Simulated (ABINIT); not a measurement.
Geometry relaxation of Ba (part 1 of 2)

Ba (Im-3m, 1 atom in the cell), computed with Kohn-Sham DFT of a periodic cell, PBE, SG15 NC PBE v1.2, no spin polarisation (ABINIT 10.8.3).

The structure derives from an entry of the Crystallography Open Database.

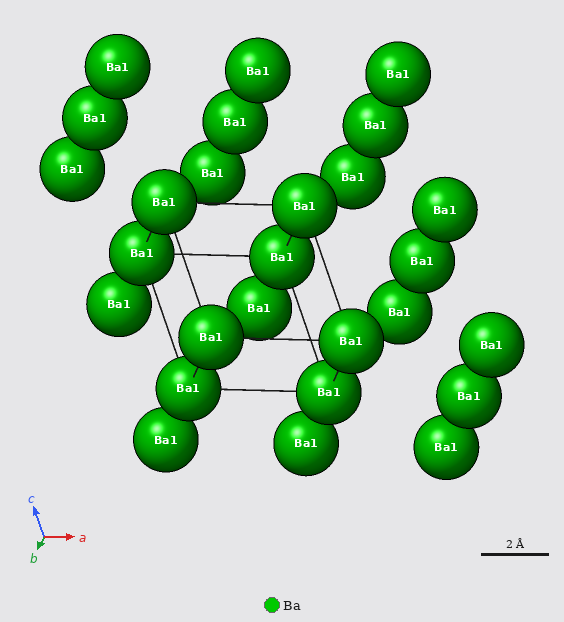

**Figure 1.** The input geometry (spheres-only view of the cell of the calculation, repeated 2 × 2 × 2, seen at an oblique angle; atoms are numbered from 1 in the order of the input). An atom can appear more than once, as a periodic image.

Input file:
```
pp_dirpath "./"
pseudos "Ba_ONCV_PBE-1.2.upf"

acell 3*1.0
rprim
    -4.7365985314     4.7365985314     4.7365985314
     4.7365985314    -4.7365985314     4.7365985314
     4.7365985314     4.7365985314    -4.7365985314
ntypat 1
znucl 56
natom 1
typat 1
chkprim 0
chksymtnons 0
tolsym 1.0e-6
xred
            0.0            0.0            0.0

ecut 15.0
ecutsm 0.5

kptopt 1
ngkpt 6 6 6
nshiftk 1
shiftk 0.0 0.0 0.0

ixc 11

nband 9
occopt 3
tsmear 0.00183747

nstep 80
tolvrs 1.0e-12

iomode 3
prteig 0
prtebands 0
prtwf 0
prtden 0

ionmov 2
optcell 2
ntime 50
tolmxf 2.0e-5
dilatmx 1.08
```

Command:
```bash
mpirun --bind-to none -np 4 abinit run.abi > log 2>&1
```

Log:
```
.Version 10.8.3 of ABINIT
 Symmetries : space group Im -3 m (#229); Bravais cI (body-center cubic)
================================================================================
 Values of the parameters that define the memory need of the present run
     intxc =       0    ionmov =       2      iscf =       7    lmnmax =       8
     lnmax =       8     mgfft =      32  mpssoang =       4    mqgrid =    3001
     natom =       1  nloc_mem =       1    nspden =       1   nspinor =       1
    nsppol =       1      nsym =      48    n1xccc =       0    ntypat =       1
    occopt =       3   xclevel =       2
       mpw =        1499          nfft =       32768          nkpt =          16
================================================================================
================================================================================

--------------------------------------------------------------------------------
------------- Echo of variables that govern the present computation ------------
--------------------------------------------------------------------------------
 -outvars: echo values of preprocessed input variables --------
            acell      1.0000000000E+00  1.0000000000E+00  1.0000000000E+00 Bohr
              amu      1.37327000E+02
          chkprim           0
      chksymtnons           0
          dilatmx      1.08000000E+00
             ecut      1.50000000E+01 Hartree
           ecutsm      5.00000000E-01 Hartree
           ionmov           2
              ixc          11
         kptrlatt        6    0    0      0    6    0      0    0    6
          kptrlen      4.92241759E+01
            natom           1
            nband           9
            ngfft          32      32      32
             nkpt          16
            nstep          80
             nsym          48
            ntime          50
           ntypat           1
           occopt           3
          optcell           2
           prtden           0
        prtebands           0
           prteig           0
            prtwf           0
            rprim     -4.7365985314E+00  4.7365985314E+00  4.7365985314E+00
                       4.7365985314E+00 -4.7365985314E+00  4.7365985314E+00
                       4.7365985314E+00  4.7365985314E+00 -4.7365985314E+00
          spgroup         229
           tolmxf      2.00000000E-05
           tolsym      1.00000000E-06
           tolvrs      1.00000000E-12
           tsmear      1.83747000E-03 Hartree
            typat      1
            znucl       56.00000

================================================================================

 chkinp: Checking input parameters for consistency.

================================================================================
== DATASET  1 ==================================================================

--- !DatasetInfo
iteration_state: {dtset: 1, }
dimensions: {natom: 1, nkpt: 16, mband: 9, nsppol: 1, nspinor: 1, nspden: 1, mpw: 1499, }
cutoff_energies: {ecut:  15.0, pawecutdg:  -1.0, }
electrons: {nelect:   1.00000000E+01, charge:   0.00000000E+00, occopt:   3.00000000E+00, tsmear:   1.83747000E-03, }
meta: {optdriver: 0, ionmov: 2, optcell: 2, iscf: 7, paral_kgb: 0, }
...

 Exchange-correlation functional for the present dataset will be:
  GGA: Perdew-Burke-Ernzerhof functional - ixc=11
  J.P.Perdew, K.Burke, M.Ernzerhof, PRL 77, 3865 (1996)

 Real(R)+Recip(G) space primitive vectors, cartesian coordinates (Bohr,Bohr^-1):
 R(1)= -4.7365985  4.7365985  4.7365985  G(1)=  0.0000000  0.1055610  0.1055610
 R(2)=  4.7365985 -4.7365985  4.7365985  G(2)=  0.1055610  0.0000000  0.1055610
 R(3)=  4.7365985  4.7365985 -4.7365985  G(3)=  0.1055610  0.1055610  0.0000000
 Unit cell volume ucvol=  4.2506928E+02 bohr^3
 Angles (23,13,12)=  1.09471221E+02  1.09471221E+02  1.09471221E+02 degrees

 getcut: wavevector=  0.0000  0.0000  0.0000  ngfft=  32  32  32
         ecut(hartree)=     17.496   => boxcut(ratio)=   2.07354

--- Pseudopotential description ------------------------------------------------
- pspini: atom type   1  psp file is ./Ba_ONCV_PBE-1.2.upf
  56.00000  10.00000  150105                  znucl, zion, pspdat
12 -101130 3 -1 602                           pspcod,pspxc,lmax,lloc,mmax
     nproj     2     2     2     2

   3.57905451E+02                                ecore*ucvol(ha*bohr**3)
--------------------------------------------------------------------------------

================================================================================

=== [ionmov= 2] Broyden-Fletcher-Goldfarb-Shanno method (forces)
================================================================================

--- Iteration: ( 1/50) Internal Cycle: (1/1)
--------------------------------------------------------------------------------

---SELF-CONSISTENT-FIELD CONVERGENCE--------------------------------------------

--- !BeginCycle
iteration_state: {dtset: 1, itime: 1, icycle: 1, }
solver: {iscf: 7, nstep: 80, nline: 4, wfoptalg: 0, }
tolerances: {tolvrs: 1.00E-12, }
...

     iter   Etot(hartree)      deltaE(h)  residm     vres2
 ETOT  1  -25.726929339099    -2.573E+01 1.655E-02 3.685E+00
 ETOT  2  -25.732457241868    -5.528E-03 6.429E-03 3.660E-02
 ETOT  3  -25.732465158974    -7.917E-06 1.961E-04 7.891E-04
 ETOT  4  -25.732465372895    -2.139E-07 7.523E-05 2.871E-05
 ETOT  5  -25.732465379626    -6.731E-09 2.386E-05 2.211E-07
 ETOT  6  -25.732465379774    -1.477E-10 3.256E-05 4.926E-09
 ETOT  7  -25.732465379781    -7.383E-12 8.850E-06 8.047E-11
 ETOT  8  -25.732465379781     3.766E-13 1.324E-05 3.455E-12
 ETOT  9  -25.732465379781     1.315E-13 3.545E-06 1.914E-13

 At SCF step    9       vres2   =  1.91E-13 < tolvrs=  1.00E-12 =>converged.

 Cartesian components of stress tensor (hartree/bohr^3)
  sigma(1 1)= -4.32472656E-06  sigma(3 2)=  0.00000000E+00
  sigma(2 2)= -4.32472656E-06  sigma(3 1)=  0.00000000E+00
  sigma(3 3)= -4.32472656E-06  sigma(2 1)=  0.00000000E+00

--- !ResultsGS
iteration_state: {dtset: 1, itime: 1, icycle: 1, }
comment   : Summary of ground state results
lattice_vectors:
- [ -4.7365985,   4.7365985,   4.7365985, ]
- [  4.7365985,  -4.7365985,   4.7365985, ]
- [  4.7365985,   4.7365985,  -4.7365985, ]
lattice_lengths: [   8.20403,    8.20403,    8.20403, ]
lattice_angles: [109.471, 109.471, 109.471, ] # degrees, (23, 13, 12)
lattice_volume:   4.2506928E+02
convergence: {deltae:  1.315E-13, res2:  1.914E-13, residm:  3.545E-06, diffor: null, }
etotal    :  -2.57324654E+01
entropy   :   0.00000000E+00
fermie    :   1.29515265E-01
cartesian_stress_tensor: # hartree/bohr^3
- [ -4.32472656E-06,   0.00000000E+00,   0.00000000E+00, ]
- [  0.00000000E+00,  -4.32472656E-06,   0.00000000E+00, ]
- [  0.00000000E+00,   0.00000000E+00,  -4.32472656E-06, ]
pressure_GPa:   1.2724E-01
xred      :
- [  0.0000E+00,   0.0000E+00,   0.0000E+00, Ba]
cartesian_forces: # hartree/bohr
- [ -0.00000000E+00,  -0.00000000E+00,  -0.00000000E+00, ]
force_length_stats: {min:   0.00000000E+00, max:   0.00000000E+00, mean:   0.00000000E+00, }
...

 Integrated electronic density in atomic spheres:
 ------------------------------------------------
 Atom  Sphere_radius  Integrated_density
    1        2.00000          5.30503511

---OUTPUT-----------------------------------------------------------------------

 Cartesian coordinates (xcart) [bohr]
  0.00000000000000E+00  0.00000000000000E+00  0.00000000000000E+00
 Reduced coordinates (xred)
  0.00000000000000E+00  0.00000000000000E+00  0.00000000000000E+00
 Cartesian forces (fcart) [Ha/bohr]; max,rms= 0.00000E+00 0.00000E+00 (free atoms)
 -0.00000000000000E+00 -0.00000000000000E+00 -0.00000000000000E+00
 Gradient of E wrt nuclear positions in reduced coordinates (gred)
  0.00000000000000E+00  0.00000000000000E+00 -0.00000000000000E+00
 Scale of Primitive Cell (acell) [bohr]
  1.00000000000000E+00  1.00000000000000E+00  1.00000000000000E+00
 Real space primitive translations (rprimd) [bohr]
 -4.73659853140000E+00  4.73659853140000E+00  4.73659853140000E+00
  4.73659853140000E+00 -4.73659853140000E+00  4.73659853140000E+00
  4.73659853140000E+00  4.73659853140000E+00 -4.73659853140000E+00
 Unitary Cell Volume (ucvol) [Bohr^3]=  4.25069279912526E+02
 Angles (23,13,12)= [degrees]
  1.09471220634491E+02  1.09471220634491E+02  1.09471220634491E+02
 Lengths [Bohr]
  8.20402931144093E+00  8.20402931144093E+00  8.20402931144093E+00
 Stress tensor in cartesian coordinates (strten) [Ha/bohr^3]
 -4.32472655845532E-06  0.00000000000000E+00  0.00000000000000E+00
  0.00000000000000E+00 -4.32472655845532E-06  0.00000000000000E+00
  0.00000000000000E+00  0.00000000000000E+00 -4.32472655845532E-06
 Total energy (etotal) [Ha]= -2.57324653797805E+01

--- Iteration: ( 2/50) Internal Cycle: (1/1)
--------------------------------------------------------------------------------

---SELF-CONSISTENT-FIELD CONVERGENCE--------------------------------------------

--- !BeginCycle
iteration_state: {dtset: 1, itime: 2, icycle: 1, }
solver: {iscf: 7, nstep: 80, nline: 4, wfoptalg: 0, }
tolerances: {tolvrs: 1.00E-12, }
...

     iter   Etot(hartree)      deltaE(h)  residm     vres2
 ETOT  1  -25.732465925677    -2.573E+01 2.092E-06 8.046E-04
 ETOT  2  -25.732466079534    -1.539E-07 5.744E-07 4.047E-05
 ETOT  3  -25.732466085363    -5.829E-09 8.480E-07 1.667E-06
 ETOT  4  -25.732466085591    -2.288E-10 2.320E-07 1.868E-08
 ETOT  5  -25.732466085596    -4.203E-12 3.419E-07 6.627E-10
 ETOT  6  -25.732466085595     1.421E-13 9.318E-08 5.398E-12
 ETOT  7  -25.732466085595     2.345E-13 1.381E-07 6.995E-14

 At SCF step    7       vres2   =  7.00E-14 < tolvrs=  1.00E-12 =>converged.
```
